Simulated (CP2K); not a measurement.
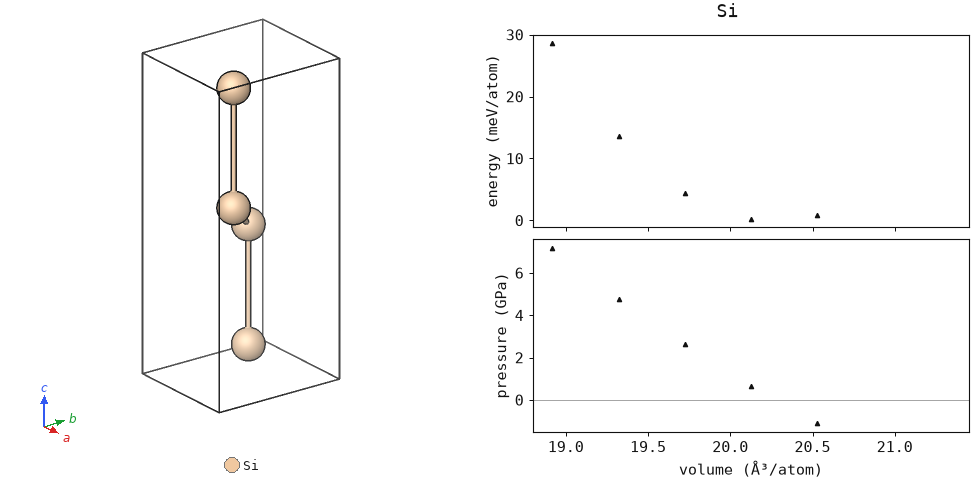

Plotted: energy and pressure against volume for Si, space group P6_3/mmc (No. 194). The conventional cell is drawn beside the plot.

The given structure:
```cif
data_structure
_symmetry_space_group_name_H-M 'P 1'
_symmetry_Int_Tables_number 1
_cell_length_a 3.8313
_cell_length_b 3.8313
_cell_length_c 6.3326
_cell_angle_alpha 90.000
_cell_angle_beta 90.000
_cell_angle_gamma 120.000
_cell_volume 80.50
loop_
_atom_site_label
_atom_site_type_symbol
_atom_site_fract_x
_atom_site_fract_y
_atom_site_fract_z
_atom_site_occupancy
Si1 Si 0.66667 0.33333 0.93699 1
Si2 Si 0.33333 0.66667 0.43699 1
Si3 Si 0.66667 0.33333 0.56301 1
Si4 Si 0.33333 0.66667 0.06301 1
```

Method: DFT in Gaussian orbitals with a plane-wave density, no spin polarisation; energies at scaled volumes of the given cell, shape and fractions fixed, counted from the fit's minimum, third-order Birch-Murnaghan fit (CP2K 2026.2). Level: PBEsol.

```json
{"setting": "k mesh", "value": "8×8×4"}
{"setting": "occupations", "value": "Fermi–Dirac"}
{"setting": "smearing width", "value": "0.05 eV"}
{"setting": "potentials", "value": "GTH PBE with UZH TZVP basis"}
{"setting": "density cutoff", "value": "6123 eV"}
{"setting": "program settings", "value": "ngrids 5, basis sets Si TZVP-MOLOPT-PBE-GTH-q4, cutoff ry 450 Ry, rel cutoff ry 60 Ry"}
```

The points at volume 20.93 Å³/atom and 21.33 Å³/atom are left out of the plot. What values does the calculation give there?

```csv
volume (Å³/atom),energy (meV/atom),pressure (GPa)
20.93,5.67,-2.68
21.33,14.24,-4.11
```

Caveats: shape and atomic fractions are frozen while scaling, which makes layered, chain and framework solids too stiff.

The PBEsol equation of state behind this (4 atoms in its input) took 2 min (wall time) on 4 threads of Arm Neoverse N1. The host was shared, so the time is rough.
